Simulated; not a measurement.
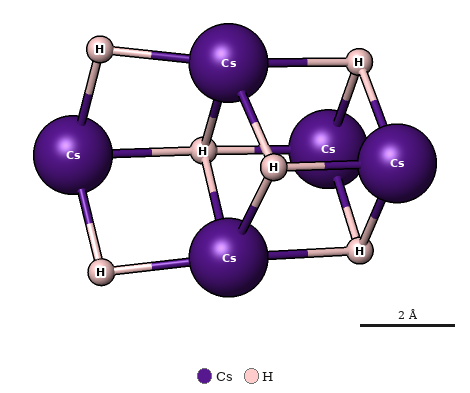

*The input geometry (ball-and-stick view, seen on its broad side). Sticks mark near contacts.*

Bond lengths as drawn: Cs–H 2.73 to 3.18 Å.

**Geometry relaxation of Cs₅H₆ (charge −1)**

- system: Cs₅H₆, charge −1
- method: RKS PBE0-D4/def2-SVPD

The geometry: GFN1-xTB start.

Input file
```yaml
crystal:
  periodic: [false, false, false]
  atoms:
    - {symbol: Cs, position_ang: [-0.222400, -2.119780, -2.929670]}
    - {symbol: Cs, position_ang: [1.731180, 1.018260, -0.858840]}
    - {symbol: Cs, position_ang: [0.762770, 1.797580, 3.123210]}
    - {symbol: Cs, position_ang: [-0.663520, -1.646500, 1.260950]}
    - {symbol: Cs, position_ang: [-2.484060, 1.050070, -1.470140]}
    - {symbol: H, position_ang: [-2.480050, -1.815020, -1.120880]}
    - {symbol: H, position_ang: [1.460510, -1.879180, -0.717470]}
    - {symbol: H, position_ang: [0.097730, -0.843670, 3.761000]}
    - {symbol: H, position_ang: [2.903610, 2.171080, 1.349810]}
    - {symbol: H, position_ang: [-0.938950, 1.485010, 0.765750]}
    - {symbol: H, position_ang: [-0.166830, 0.782150, -3.163720]}
basis:
  gaussian: {orbitals: def2-SVPD}
total_charge: -1
hamiltonian: {xc: pbe0, dispersion: d4}
scf: {lower_state_search: "off"}
output: {orbitals: {seedname: orbitals}}
relax: {f_tol: 0.02, max_steps: 100}
```

Hardware: 4 threads of Arm Neoverse V2, 23 GiB of memory available, shared host.

Command:
```bash
dft run in.yaml --threads 4 --pin off --events-out ev --progress --plain --max-ram 3916MiB
```

The program's output
```
Functional definition: PBE0
  name "PBE0"
  cite "Adamo & Barone, J. Chem. Phys. 110, 6158 (1999) doi:10.1063/1.478522"
  cite "Perdew, Burke & Ernzerhof, Phys. Rev. Lett. 77, 3865 (1996) doi:10.1103/PhysRevLett.77.3865"
  parent pbe
  parameter a = 0.25
  parameter kappa = 0.804
  parameter beta = 0.06672455060314922
  exchange = (1 - a)*pbe_x(kappa = kappa, mu = beta*pi^2/3) + a*exact_x
  correlation = pbe_c(beta = beta)
these checks for a lower state are left out or cut short: stability, starts, cluster_reference, orbital_swaps, neighbouring_geometries, increment
1840 factors; integrals over basis functions are off by at most 2.3e-4 eV
mean field evaluation 1: about -2832.3200 eV, gradient 2.9e1 eV
mean field evaluation 2: about -2785.2939 eV, gradient 5.1e1 eV
mean field evaluation 4: about -2836.7071 eV, gradient 6.2e0 eV
mean field evaluation 8: about -2837.0628 eV, gradient 3.2e-1 eV
mean field evaluation 16: about -2837.0635 eV, gradient 3.6e-5 eV
mean field -2837.06347027 eV, -104.2601595019 hartree, gradient 1.7e-6 eV, S^2 0.000000; 0 other end points of the search recorded, 0 dependent functions left out
the calculation of the forces begins
reference -2837.06355886 eV, -104.2601627573 hartree; 26, 26 occupied and 157, 157 virtual orbitals, 1840 factors
relax step   1: F+E_penalty+E_count = -2837.94170666 eV  Δ(F+E_penalty+E_count) = +0.000e0 eV  max|allowed force component| = 3.132e-1 eV/Å  Δτ_max = 0.0000 Å  (16 SCF iters, accepted)
these checks for a lower state are left out or cut short: stability, starts, cluster_reference, orbital_swaps, neighbouring_geometries, increment
1840 factors; integrals over basis functions are off by at most 2.9e-4 eV
mean field -2837.26602637 eV, -104.2676033010 hartree, gradient 6.0e-6 eV, S^2 0.000000; 0 other end points of the search recorded, 0 dependent functions left out
the calculation of the forces begins
reference -2837.26611987 eV, -104.2676067371 hartree; 26, 26 occupied and 157, 157 virtual orbitals, 1840 factors
relax step   2: F+E_penalty+E_count = -2838.10343654 eV  Δ(F+E_penalty+E_count) = -1.617e-1 eV  max|allowed force component| = 1.383e-1 eV/Å  Δτ_max = 0.1949 Å  (17 SCF iters, accepted)
these checks for a lower state are left out or cut short: stability, starts, cluster_reference, orbital_swaps, neighbouring_geometries, increment
1840 factors; integrals over basis functions are off by at most 2.9e-4 eV
mean field evaluation 32: about -2837.3109 eV, gradient 1.2e-6 eV
mean field -2837.31086472 eV, -104.2692510802 hartree, gradient 3.5e-6 eV, S^2 0.000000; 0 other end points of the search recorded, 0 dependent functions left out
the calculation of the forces begins
reference -2837.31095892 eV, -104.2692545419 hartree; 26, 26 occupied and 157, 157 virtual orbitals, 1840 factors
relax step   3: F+E_penalty+E_count = -2838.13537189 eV  Δ(F+E_penalty+E_count) = -3.194e-2 eV  max|allowed force component| = 1.128e-1 eV/Å  Δτ_max = 0.2000 Å  (18 SCF iters, accepted)
these checks for a lower state are left out or cut short: stability, starts, cluster_reference, orbital_swaps, neighbouring_geometries, increment
1840 factors; integrals over basis functions are off by at most 2.9e-4 eV
mean field -2837.28763885 eV, -104.2683975451 hartree, gradient 4.9e-6 eV, S^2 0.000000; 0 other end points of the search recorded, 0 dependent functions left out
the calculation of the forces begins
reference -2837.28773283 eV, -104.2684009988 hartree; 26, 26 occupied and 157, 157 virtual orbitals, 1840 factors
relax step   4: F+E_penalty+E_count = -2838.11413952 eV  Δ(F+E_penalty+E_count) = +2.123e-2 eV  max|allowed force component| = 1.946e-1 eV/Å  Δτ_max = 0.1160 Å  (18 SCF iters, rejected (line search))
these checks for a lower state are left out or cut short: stability, starts, cluster_reference, orbital_swaps, neighbouring_geometries, increment
1840 factors; integrals over basis functions are off by at most 2.8e-4 eV
mean field -2837.32126202 eV, -104.2696331737 hartree, gradient 5.5e-6 eV, S^2 0.000000; 0 other end points of the search recorded, 0 dependent functions left out
the calculation of the forces begins
reference -2837.32135602 eV, -104.2696366281 hartree; 26, 26 occupied and 157, 157 virtual orbitals, 1840 factors
relax step   5: F+E_penalty+E_count = -2838.14803499 eV  Δ(F+E_penalty+E_count) = -1.266e-2 eV  max|allowed force component| = 2.090e-2 eV/Å  Δτ_max = 0.0532 Å  (17 SCF iters, accepted)
these checks for a lower state are left out or cut short: stability, starts, cluster_reference, orbital_swaps, neighbouring_geometries, increment
1840 factors; integrals over basis functions are off by at most 2.8e-4 eV
mean field -2837.31778494 eV, -104.2695053936 hartree, gradient 5.5e-6 eV, S^2 0.000000; 0 other end points of the search recorded, 0 dependent functions left out
the calculation of the forces begins
reference -2837.31787863 eV, -104.2695088365 hartree; 26, 26 occupied and 157, 157 virtual orbitals, 1840 factors
relax step   6: F+E_penalty+E_count = -2838.14866144 eV  Δ(F+E_penalty+E_count) = -6.264e-4 eV  max|allowed force component| = 1.645e-2 eV/Å  Δτ_max = 0.0431 Å  (17 SCF iters, accepted)
```

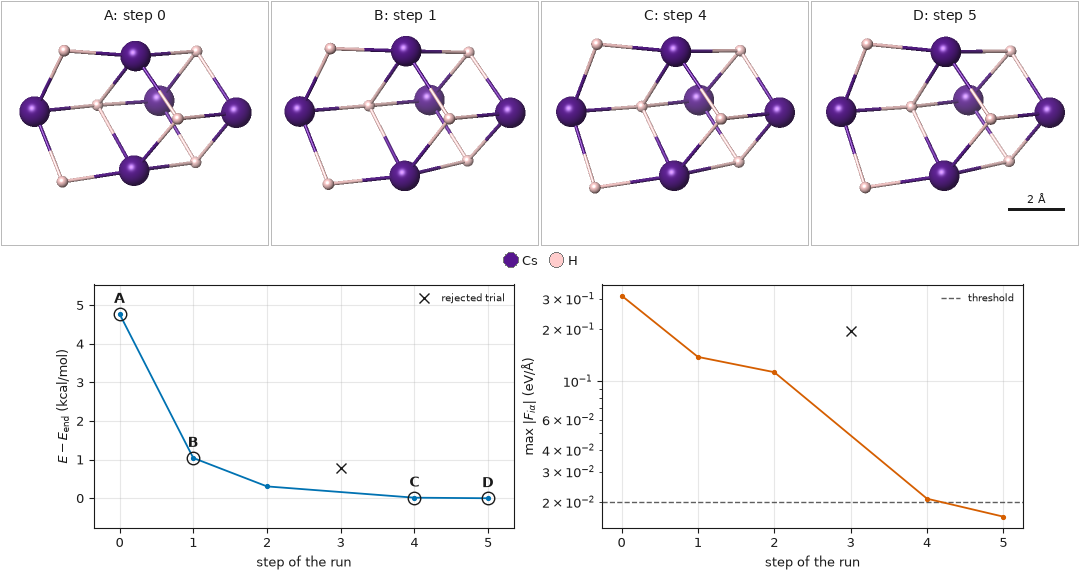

*Frames of the relaxation (ball-and-stick view, seen at a tilt) above the curves, on which the letters mark them (the first geometry is step 0 here and step 1 in the log).*

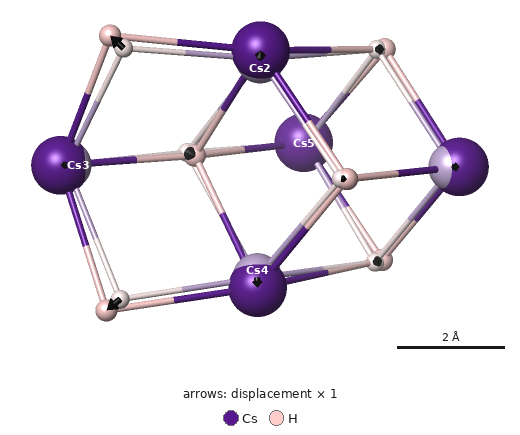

*Start (faint) and end (solid) with the displacements as black arrows, at true length (ball-and-stick view, seen at a tilt). The two geometries are laid on each other by the best rigid fit.*

The atom that moves furthest after the best rigid fit is H9 (0.35 Å). Largest moves by element: H 0.35 Å, Cs 0.19 Å. Among the contacts that change: Cs2–H11 2.995 → 3.252 Å, Cs4–H8 2.734 → 2.958 Å, Cs2–H9 2.753 → 2.958 Å, Cs2–H7 2.913 → 3.049 Å. Among the angles that change: Cs2–H10–Cs4 82.0° → 92.9°, H8–Cs3–H9 116.8° → 126.4°, Cs3–H10–Cs5 176.8° → 167.5°. Over 5 geometry steps the energy falls by 4.77 kcal/mol. Largest force component: 0.31 eV/Å at the start, 0.016 eV/Å at the end. The line search rejected the trial step at point 3 (counted from 0) and went back. (Atoms are counted from 1 in the order of the input.)

```
Total energy: -2838.14875512 eV, -104.3000429844 hartree
Atom 0 at    -0.289371    -2.155438    -3.042041 Å, force    -0.003868    -0.003508    -0.008615 eV/Å
Atom 1 at     1.902233     1.069425    -0.922680 Å, force     0.006675     0.000732    -0.007178 eV/Å
Atom 2 at     0.787740     1.850740     3.224119 Å, force     0.007387     0.002893     0.012415 eV/Å
Atom 3 at    -0.696594    -1.805355     1.362794 Å, force    -0.003244    -0.009583     0.001086 eV/Å
Atom 4 at    -2.522853     1.111245    -1.469457 Å, force    -0.005679     0.001468    -0.005001 eV/Å
Atom 5 at    -2.594893    -1.797903    -1.275159 Å, force    -0.005449    -0.002523     0.012302 eV/Å
Atom 6 at     1.444308    -1.942601    -0.804788 Å, force     0.005957     0.000858     0.008130 eV/Å
Atom 7 at    -0.027039    -0.824124     4.072044 Å, force    -0.002077    -0.002298     0.003698 eV/Å
Atom 8 at     2.996449     2.499800     1.424448 Å, force     0.002249     0.004373    -0.001435 eV/Å
Atom 9 at    -0.713461     1.235235     0.738569 Å, force    -0.009730    -0.003984    -0.016451 eV/Å
Atom 10 at    -0.286529     0.758976    -3.307849 Å, force     0.007779     0.011573     0.001050 eV/Å
Dipole moment:    -1.370338     0.077292    -1.468497 e Å
Checks for a lower state left out: stability, starts, cluster_reference, orbital_swaps, neighbouring_geometries, increment
```

Trajectory as extended XYZ (Å, eV, eV/Å), 6 frames, from step=1 to step=6
```
11
Properties=species:S:1:pos:R:3:forces:R:3 step=1 energy=-2837.94171
Cs   -0.2224   -2.1198   -2.9297    0.0055  -0.1086  -0.1300
Cs    1.7312    1.0183   -0.8588    0.1685   0.0951  -0.1680
Cs    0.7628    1.7976    3.1232   -0.0167   0.1885   0.2004
Cs   -0.6635   -1.6465    1.2610   -0.1191  -0.2233   0.0434
Cs   -2.4841    1.0501   -1.4701   -0.2333   0.1263  -0.1069
H    -2.4800   -1.8150   -1.1209   -0.0796  -0.0171  -0.1271
H     1.4605   -1.8792   -0.7175    0.0525  -0.0902  -0.0588
H     0.0977   -0.8437    3.7610    0.0278  -0.0347   0.3131
H     2.9036    2.1711    1.3498    0.1980   0.1567   0.1276
H    -0.9389    1.4850    0.7658    0.0848  -0.0587   0.0334
H    -0.1668    0.7822   -3.1637   -0.0884  -0.0339  -0.1273
11
Properties=species:S:1:pos:R:3:forces:R:3 step=2 energy=-2838.10344
Cs   -0.2254   -2.2067   -3.0397   -0.0305   0.0814   0.0661
Cs    1.8828    1.0963   -0.9532   -0.0495  -0.0466   0.0375
Cs    0.7737    1.9008    3.2616   -0.0036  -0.0555  -0.0684
Cs   -0.7265   -1.8077    1.3475    0.0384   0.0554  -0.0373
Cs   -2.6246    1.1364   -1.5266    0.1383  -0.0806   0.0478
H    -2.5080   -1.7942   -1.2224   -0.0636   0.0009  -0.0683
H     1.4439   -1.9000   -0.7679    0.0083  -0.0352  -0.0359
H     0.0958   -0.8342    3.9339   -0.0132   0.0186   0.1071
H     2.9879    2.2836    1.4327    0.0412   0.0853   0.0548
H    -0.8534    1.3905    0.7532   -0.0046  -0.0234  -0.0294
H    -0.2462    0.7352   -3.2191   -0.0612  -0.0002  -0.0739
11
Properties=species:S:1:pos:R:3:forces:R:3 step=3 energy=-2838.13537
Cs   -0.2823   -2.1603   -3.0437   -0.0193   0.0155  -0.0012
Cs    1.8736    1.0712   -0.8857    0.0306  -0.0102  -0.0792
Cs    0.7887    1.8399    3.2102    0.0036   0.0081   0.0164
Cs   -0.6786   -1.7571    1.3634   -0.0299  -0.0756  -0.0256
Cs   -2.5351    1.1219   -1.4597   -0.0495  -0.0436  -0.1128
H    -2.6005   -1.8315   -1.2457    0.0175   0.0434  -0.0040
H     1.4666   -1.9686   -0.8206   -0.0056   0.0281   0.0292
H    -0.0195   -0.8481    4.0825    0.0096   0.0388   0.0004
H     3.0310    2.4786    1.4222   -0.0257   0.0039   0.0307
H    -0.7888    1.2755    0.6943    0.0960  -0.0005   0.1110
H    -0.2552    0.7784   -3.3173   -0.0274  -0.0079   0.0350
11
Properties=species:S:1:pos:R:3:forces:R:3 step=4 energy=-2838.11414 accepted=F
Cs   -0.3061   -2.1572   -3.0622    0.0049  -0.0042  -0.0004
Cs    1.8794    1.0103   -0.9841    0.0761   0.1282   0.1561
Cs    0.7683    1.8490    3.2038    0.0144   0.0274   0.0395
Cs   -0.6930   -1.8363    1.2855    0.0192   0.0660   0.1946
Cs   -2.5422    1.1051   -1.4953   -0.0194   0.0522   0.0399
H    -2.5775   -1.7776   -1.2488   -0.0020  -0.0388  -0.0271
H     1.4571   -1.9621   -0.8167   -0.0197  -0.0231  -0.0488
H     0.0014   -0.7921    4.1508   -0.0429  -0.0741  -0.1107
H     3.0316    2.5343    1.5030   -0.0300  -0.0550  -0.1273
H    -0.7391    1.2584    0.7337   -0.0101  -0.0534  -0.0748
H    -0.2799    0.7682   -3.2698    0.0095  -0.0252  -0.0411
11
Properties=species:S:1:pos:R:3:forces:R:3 step=5 energy=-2838.14804
Cs   -0.2984   -2.1481   -3.0450    0.0072  -0.0076  -0.0006
Cs    1.8992    1.0766   -0.9292    0.0103   0.0027   0.0111
Cs    0.7892    1.8490    3.2234    0.0032  -0.0049  -0.0021
Cs   -0.7007   -1.8047    1.3627    0.0054   0.0001   0.0118
Cs   -2.5345    1.1012   -1.4896   -0.0058   0.0002  -0.0070
H    -2.5945   -1.8170   -1.2496   -0.0039   0.0112  -0.0070
H     1.4446   -1.9433   -0.8110   -0.0027   0.0076   0.0064
H    -0.0160   -0.8296    4.0903   -0.0062   0.0030  -0.0165
H     3.0204    2.4906    1.4393   -0.0155  -0.0035  -0.0113
H    -0.7463    1.2523    0.7166    0.0209  -0.0089   0.0143
H    -0.2631    0.7730   -3.3080   -0.0128   0.0002   0.0009
11
Properties=species:S:1:pos:R:3:forces:R:3 step=6 energy=-2838.14866
Cs   -0.2894   -2.1554   -3.0420   -0.0039  -0.0035  -0.0086
Cs    1.9022    1.0694   -0.9227    0.0067   0.0007  -0.0072
Cs    0.7877    1.8507    3.2241    0.0074   0.0029   0.0124
Cs   -0.6966   -1.8054    1.3628   -0.0032  -0.0096   0.0011
Cs   -2.5229    1.1112   -1.4695   -0.0057   0.0015  -0.0050
H    -2.5949   -1.7979   -1.2752   -0.0054  -0.0025   0.0123
H     1.4443   -1.9426   -0.8048    0.0060   0.0009   0.0081
H    -0.0270   -0.8241    4.0720   -0.0021  -0.0023   0.0037
H     2.9964    2.4998    1.4244    0.0022   0.0044  -0.0014
H    -0.7135    1.2352    0.7386   -0.0097  -0.0040  -0.0165
H    -0.2865    0.7590   -3.3078    0.0078   0.0116   0.0010
```

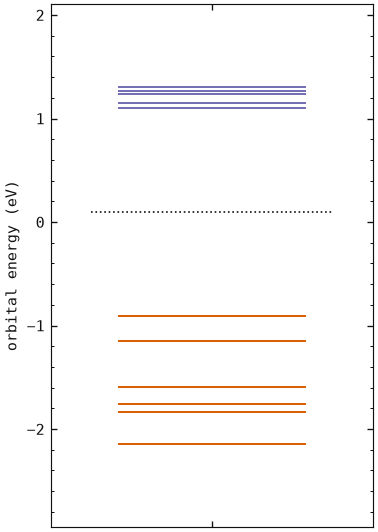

*Orbital energies near the frontier; the dotted line parts filled from empty levels, and levels within 0.02 eV of each other stand side by side.*

Highest filled −0.91 eV, lowest empty 1.11 eV, 2.02 eV apart.

Results in brief

- outcome: converged
- total energy: −2838.1488 eV
- mean-field energy: −2837.3179 eV
- dispersion energy: −0.8309 eV
- HOMO: −0.91 eV
- LUMO: 1.11 eV
- largest force (length of the vector) at the end: 0.020 eV/Å
- wall time: 25 s (CPU time 93 s)
- peak memory: 0.59 GiB
